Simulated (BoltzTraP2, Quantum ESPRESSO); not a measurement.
# Carriers in C (Diamond)

Wanted: the gap, valleys, effective masses and constant-relaxation-time transport of C (Diamond).

Method: DFT PBE, scalar-relativistic, plane waves, PseudoDojo norm-conserving pseudopotentials, in Quantum ESPRESSO 7.5.

### Step 1. Starting point

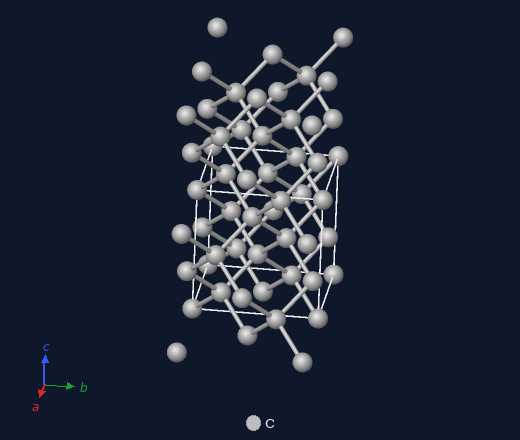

Start, viewed slightly off an axis; carbon light grey. 2×1×2 cells are drawn. This picture shows the conventional cell, with its axes. Bonds to atoms that aren't drawn are left out. Some periodic images of atoms are drawn too.

Structure file:

```cif
data_structure
_symmetry_space_group_name_H-M 'Fd-3m:1'
_symmetry_Int_Tables_number 227
_cell_length_a 3.5667
_cell_length_b 3.5667
_cell_length_c 3.5667
_cell_angle_alpha 90.000
_cell_angle_beta 90.000
_cell_angle_gamma 90.000
_cell_volume 45.37
loop_
_atom_site_label
_atom_site_type_symbol
_atom_site_symmetry_multiplicity
_atom_site_Wyckoff_symbol
_atom_site_fract_x
_atom_site_fract_y
_atom_site_fract_z
_atom_site_occupancy
C1 C 8 a 0.50000 0.00000 0.50000 1
```

### Step 2. A first look on a coarse mesh

A coarse mesh with broad smearing shows cheaply whether there is a gap and how far the cell is from rest. The later settings follow from it.

probe.in reads:

```
 &control
    calculation='scf',
    prefix='x',
    outdir='./tmp',
    pseudo_dir='./pseudo',
    tprnfor=.true.,
    tstress=.true.,
    verbosity='high',
 /
 &system
    ibrav=0,
    nat=2,
    ntyp=1,
    ecutwfc=82.0,
    occupations='smearing',
    smearing='gaussian',
    degauss=0.01,
 /
 &electrons
    conv_thr=1.0d-07,
    mixing_beta=0.7,
    electron_maxstep=100,
 /
ATOMIC_SPECIES
 C      12.0110  C.upf
CELL_PARAMETERS angstrom
     0.000000000    1.783370000    1.783370000
     1.783370000    0.000000000    1.783370000
     1.783370000    1.783370000    0.000000000
ATOMIC_POSITIONS crystal
 C      0.500000000   0.500000000   0.500000000
 C      0.750000000   0.750000000   0.750000000
K_POINTS automatic
 8 8 8 0 0 0
```

On the command line:

```sh
> OMP_NUM_THREADS=1 mpirun -n 8 pw.x -nk 8 -in probe.in > probe.out
```

What it wrote:

```text
Program PWSCF v.7.5

     This program is part of the open-source Quantum ESPRESSO suite
     for quantum simulation of materials; please cite
         "P. Giannozzi et al., J. Phys.:Condens. Matter 21 395502 (2009);
         "P. Giannozzi et al., J. Phys.:Condens. Matter 29 465901 (2017);
         "P. Giannozzi et al., J. Chem. Phys. 152 154105 (2020);
     in publications or presentations arising from this work. More details at

     Message from routine setup:
     using ibrav=0 with symmetry is DISCOURAGED, use correct ibrav instead

     G-vector sticks info
     --------------------
     sticks:   dense  smooth     PW     G-vecs:    dense   smooth      PW
     Sum         511     511    163                 7727     7727    1411

     Using Slab Decomposition

     bravais-lattice index     =            0
     lattice parameter (alat)  =       4.7660  a.u.
     unit-cell volume          =      76.5510 (a.u.)^3
     number of atoms/cell      =            2
     number of atomic types    =            1
     number of electrons       =         8.00
     number of Kohn-Sham states=            8
     kinetic-energy cutoff     =      82.0000  Ry
     charge density cutoff     =     328.0000  Ry
     scf convergence threshold =      1.0E-07
     mixing beta               =       0.7000
     number of iterations used =            8  plain     mixing
     Exchange-correlation= PBE
                           (   1   4   3   4   0   0   0)

     celldm(1)=   4.766014  celldm(2)=   0.000000  celldm(3)=   0.000000
     celldm(4)=   0.000000  celldm(5)=   0.000000  celldm(6)=   0.000000

     crystal axes: (cart. coord. in units of alat)
               a(1) = (   0.000000   0.707107   0.707107 )
               a(2) = (   0.707107   0.000000   0.707107 )
               a(3) = (   0.707107   0.707107   0.000000 )

     reciprocal axes: (cart. coord. in units 2 pi/alat)
               b(1) = ( -0.707107  0.707107  0.707107 )
               b(2) = (  0.707107 -0.707107  0.707107 )
               b(3) = (  0.707107  0.707107 -0.707107 )

     PseudoPot. # 1 for C  read from file:
     ./pseudo/C.upf
     Pseudo is Norm-conserving + core correction, Zval =  4.0
     Using radial grid of 1248 points,  4 beta functions with:
                l(1) =   0
                l(2) =   0
                l(3) =   1
                l(4) =   1

     atomic species   valence    mass     pseudopotential
     C                 4.00    12.01100     C ( 1.00)

     48 Sym. Ops., with inversion, found (24 have fractional translation)

                                    s                        frac. trans.

      isym =  1     identity

 cryst.   s( 1) = (     1          0          0      )
                  (     0          1          0      )
                  (     0          0          1      )

 cart.    s( 1) = (  1.0000000 -0.0000000  0.0000000 )
                  ( -0.0000000  1.0000000  0.0000000 )
                  ( -0.0000000  0.0000000  1.0000000 )

      isym =  2     180 deg rotation - cart. axis [0,0,1]

 cryst.   s( 2) = (     0          1         -1      )
                  (     1          0         -1      )
                  (     0          0         -1      )

 cart.    s( 2) = ( -1.0000000  0.0000000  0.0000000 )
                  (  0.0000000 -1.0000000  0.0000000 )
                  (  0.0000000 -0.0000000  1.0000000 )

      isym =  3     180 deg rotation - cart. axis [0,1,0]

 cryst.   s( 3) = (     0         -1          1      )
                  (     0         -1          0      )
                  (     1         -1          0      )

 cart.    s( 3) = ( -1.0000000 -0.0000000 -0.0000000 )
                  (  0.0000000  1.0000000 -0.0000000 )
                  (  0.0000000  0.0000000 -1.0000000 )

      isym =  4     180 deg rotation - cart. axis [1,0,0]

 cryst.   s( 4) = (    -1          0          0      )
                  (    -1          0          1      )
                  (    -1          1          0      )

 cart.    s( 4) = (  1.0000000  0.0000000 -0.0000000 )
                  ( -0.0000000 -1.0000000 -0.0000000 )
                  ( -0.0000000 -0.0000000 -1.0000000 )

      isym =  5     180 deg rotation - cart. axis [1,1,0]

 cryst.   s( 5) = (    -1          0          1      )    f =( -0.2500000 )
                  (     0         -1          1      )       ( -0.2500000 )
                  (     0          0          1      )       ( -0.2500000 )

 cart.    s( 5) = ( -0.0000000  1.0000000 -0.0000000 )    f =( -0.3535534 )
                  (  1.0000000 -0.0000000 -0.0000000 )       ( -0.3535534 )
                  (  0.0000000 -0.0000000 -1.0000000 )       ( -0.3535534 )

      isym =  6     180 deg rotation - cart. axis [1,-1,0]

 cryst.   s( 6) = (     0         -1          0      )    f =( -0.2500000 )
                  (    -1          0          0      )       ( -0.2500000 )
                  (     0          0         -1      )       ( -0.2500000 )

 cart.    s( 6) = (  0.0000000 -1.0000000 -0.0000000 )    f =( -0.3535534 )
                  ( -1.0000000  0.0000000 -0.0000000 )       ( -0.3535534 )
                  ( -0.0000000  0.0000000 -1.0000000 )       ( -0.3535534 )

      isym =  7      90 deg rotation - cart. axis [0,0,-1]

 cryst.   s( 7) = (     0          1          0      )    f =( -0.2500000 )
                  (     0          1         -1      )       ( -0.2500000 )
                  (    -1          1          0      )       ( -0.2500000 )

 cart.    s( 7) = (  0.0000000  1.0000000  0.0000000 )    f =( -0.3535534 )
                  ( -1.0000000 -0.0000000  0.0000000 )       ( -0.3535534 )
                  ( -0.0000000 -0.0000000  1.0000000 )       ( -0.3535534 )

      isym =  8      90 deg rotation - cart. axis [0,0,1]

 cryst.   s( 8) = (     1          0         -1      )    f =( -0.2500000 )
                  (     1          0          0      )       ( -0.2500000 )
                  (     1         -1          0      )       ( -0.2500000 )

 cart.    s( 8) = ( -0.0000000 -1.0000000  0.0000000 )    f =( -0.3535534 )
                  (  1.0000000  0.0000000  0.0000000 )       ( -0.3535534 )
                  (  0.0000000  0.0000000  1.0000000 )       ( -0.3535534 )

      isym =  9     180 deg rotation - cart. axis [1,0,1]

 cryst.   s( 9) = (    -1          1          0      )    f =( -0.2500000 )
[...]
cart.    s( 9) = (  0.0000000  0.0000000  1.0000000 )    f =( -0.3535534 )
[...]
isym = 10     180 deg rotation - cart. axis [-1,0,1]

 cryst.   s(10) = (     0          0         -1      )    f =( -0.2500000 )
[...]
k = 0.3536 0.1768-0.1768 (   956 PWs)   bands (ev):

    -4.7442   4.2351   9.8262  10.1545  20.4145  23.4731  23.4952  26.8788

     occupation numbers
     1.0000   1.0000   1.0000   1.0000   0.0000   0.0000   0.0000   0.0000

          k =-0.2652-0.4419 0.4419 (   960 PWs)   bands (ev):

[...]
occupation numbers
[...]
k =-0.1768-0.3536 0.3536 (   958 PWs)   bands (ev):

[...]
occupation numbers
[...]
k =-0.0884-0.2652 0.2652 (   960 PWs)   bands (ev):

[...]
occupation numbers
[...]
k = 0.0000-0.1768 0.1768 (   953 PWs)   bands (ev):

[...]
occupation numbers
[...]
k = 0.3536 0.0000 0.0000 (   982 PWs)   bands (ev):

[...]
occupation numbers
[...]
k = 0.4419 0.0884-0.0884 (   964 PWs)   bands (ev):

[...]
occupation numbers
[...]
k =-0.1768-0.5303 0.5303 (   963 PWs)   bands (ev):

[...]
occupation numbers
[...]
k =-0.0884-0.4419 0.4419 (   965 PWs)   bands (ev):

[...]
occupation numbers
[...]
k = 0.0000-0.3536 0.3536 (   959 PWs)   bands (ev):

[...]
k = 0.5303-0.0000 0.0000 (   970 PWs)   bands (ev):

[...]
k =-0.0884-0.6187 0.6187 (   967 PWs)   bands (ev):

[...]
k = 0.0000-0.5303 0.5303 (   967 PWs)   bands (ev):

[...]
k =-0.7071 0.0000 0.0000 (   982 PWs)   bands (ev):

[...]
k = 0.3536 0.1768 0.0000 (   961 PWs)   bands (ev):

[...]
occupation numbers
[...]
k =-0.2652-0.4419 0.6187 (   960 PWs)   bands (ev):

[...]
occupation numbers
[...]
k =-0.1768-0.3536 0.5303 (   960 PWs)   bands (ev):

[...]
occupation numbers
[...]
k =-0.1768-0.5303 0.7071 (   952 PWs)   bands (ev):

[...]
occupation numbers
[...]
k =-0.0884-0.4419 0.6187 (   961 PWs)   bands (ev):

    -0.3744   2.1790   4.9367   6.9991  20.9486  24.3159  25.9280  28.3063

     occupation numbers
     1.0000   1.0000   1.0000   1.0000   0.0000   0.0000   0.0000   0.0000

          k = 0.0000-0.3536 0.5303 (   962 PWs)   bands (ev):

    -1.1660   2.9413   4.4808   7.8747  21.7875  24.1738  26.4615  27.9116

     occupation numbers
     1.0000   1.0000   1.0000   1.0000   0.0000   0.0000   0.0000   0.0000

          k =-0.7071 0.1768-0.0000 (   968 PWs)   bands (ev):

     0.9204   0.9204   6.0317   6.0317  20.2929  20.2929  28.9390  28.9390

     occupation numbers
     1.0000   1.0000   1.0000   1.0000   0.0000   0.0000   0.0000   0.0000

          k =-0.7071 0.3536 0.0000 (   952 PWs)   bands (ev):

     1.3733   1.3733   5.0259   5.0259  24.0409  24.0409  25.7109  25.7109

     occupation numbers
     1.0000   1.0000   1.0000   1.0000   0.0000   0.0000   0.0000   0.0000

     the Fermi energy is    16.1486 ev

!    total energy              =     -24.07568955 Ry
     estimated scf accuracy    <       0.00000001 Ry
     smearing contrib. (-TS)   =      -0.00000000 Ry
     internal energy E=F+TS    =     -24.07568955 Ry

     The total energy is F=E-TS. E is the sum of the following terms:
     one-electron contribution =       8.24714149 Ry
     hartree contribution      =       1.93225568 Ry
     xc contribution           =      -8.68039823 Ry
     ewald contribution        =     -25.57468850 Ry

     convergence has been achieved in   5 iterations

     Forces acting on atoms (cartesian axes, Ry/au):

     atom    1 type  1   force =     0.00000000   -0.00000000    0.00000000
     atom    2 type  1   force =    -0.00000000    0.00000000   -0.00000000
     The non-local contrib.  to forces
     atom    1 type  1   force =     0.00000000    0.00000000   -0.00000000
     atom    2 type  1   force =    -0.00000000   -0.00000000    0.00000000
     The ionic contribution  to forces
     atom    1 type  1   force =     0.00000000    0.00000000    0.00000000
     atom    2 type  1   force =    -0.00000000    0.00000000    0.00000000
     The local contribution  to forces
     atom    1 type  1   force =     0.00000000   -0.00000000   -0.00000000
     atom    2 type  1   force =    -0.00000000   -0.00000000   -0.00000000
     The core correction contribution to forces
     atom    1 type  1   force =    -0.00000000   -0.00000000   -0.00000000
     atom    2 type  1   force =     0.00000000   -0.00000000    0.00000000
     The Hubbard contrib.    to forces
     atom    1 type  1   force =     0.00000000    0.00000000    0.00000000
     atom    2 type  1   force =     0.00000000    0.00000000    0.00000000
     The SCF correction term to forces
     atom    1 type  1   force =     0.00000000   -0.00000000    0.00000000
     atom    2 type  1   force =     0.00000000   -0.00000000    0.00000000

     Total force =     0.000000     Total SCF correction =     0.000000

     Computing stress (Cartesian axis) and pressure

          total   stress  (Ry/bohr**3)                   (kbar)     P=       18.68
   0.00012696   0.00000000   0.00000000           18.68        0.00        0.00
   0.00000000   0.00012696   0.00000000            0.00       18.68        0.00
   0.00000000  -0.00000000   0.00012696            0.00       -0.00       18.68

     kinetic stress (kbar)  21714.83     -0.00      0.00
                               -0.00  21714.83     -0.00
                                0.00     -0.00  21714.83

     local   stress (kbar)    321.55      0.00      0.00
                                0.00    321.55      0.00
                                0.00      0.00    321.55

     nonloc. stress (kbar)  -2014.79      0.00     -0.00
                                0.00  -2014.79      0.00
                               -0.00      0.00  -2014.79

     hartree stress (kbar)   1237.71     -0.00      0.00
                               -0.00   1237.71      0.00
                                0.00      0.00   1237.71

     exc-cor stress (kbar)  -1766.18     -0.00     -0.00
                               -0.00  -1766.18     -0.00
                               -0.00     -0.00  -1766.18

     corecor stress (kbar)  -3092.49      0.00      0.00
                                0.00  -3092.49      0.00
                                0.00      0.00  -3092.49

     ewald   stress (kbar) -16381.96     -0.00      0.00
                               -0.00 -16381.96     -0.00
                                0.00     -0.00 -16381.96

     hubbard stress (kbar)      0.00      0.00      0.00
                                0.00      0.00      0.00
                                0.00      0.00      0.00

     DFT-D   stress (kbar)      0.00      0.00      0.00
[...]
XDM     stress (kbar)      0.00      0.00      0.00
[...]
dft-nl  stress (kbar)      0.00      0.00      0.00
                                0.00      0.00      0.00
                                0.00      0.00      0.00

     TS-vdW  stress (kbar)      0.00      0.00      0.00
                                0.00      0.00      0.00
                                0.00      0.00      0.00

     MDB     stress (kbar)      0.00      0.00      0.00
                                0.00      0.00      0.00
                                0.00      0.00      0.00

     3D-RISM stress (kbar)      0.00      0.00      0.00
                                0.00      0.00      0.00
                                0.00      0.00      0.00

     Writing all to output data dir ./tmp/x.save/ :
     XML data file, charge density, pseudopotentials, collected wavefunctions

   JOB DONE.
```

It took 0.96 s on 8 MPI ranks of Arm Neoverse V2, shared host; peak memory 0.08 GiB; 6.9 s of CPU time.

A gap read on the k-mesh alone can miss the band edges.

Numbers from this step:

```
free energy                  : -327.5664 eV
energy per atom              : -163.7832 eV
volume per atom              : 5.672 Å³
pressure                     : 1.868 GPa
gap on the ground-state mesh : 4.189 eV
```

The cell starts compressed (1.9 GPa), and the mesh shows a gap of 4.19 eV.

[end of part 1 of 4]

[Launcher and loader lines and one remark on files are left out of these logs.]

[Logs are printed without paths, hosts, clocks, repeated set-up lines and the standing remarks that a program may print on its own settings, such as how far it seeks lower states.]

[Hosts, paths, dates, database ids (printed as entryN), source tags and the programs' standing remarks are cut or masked in the printed files.]
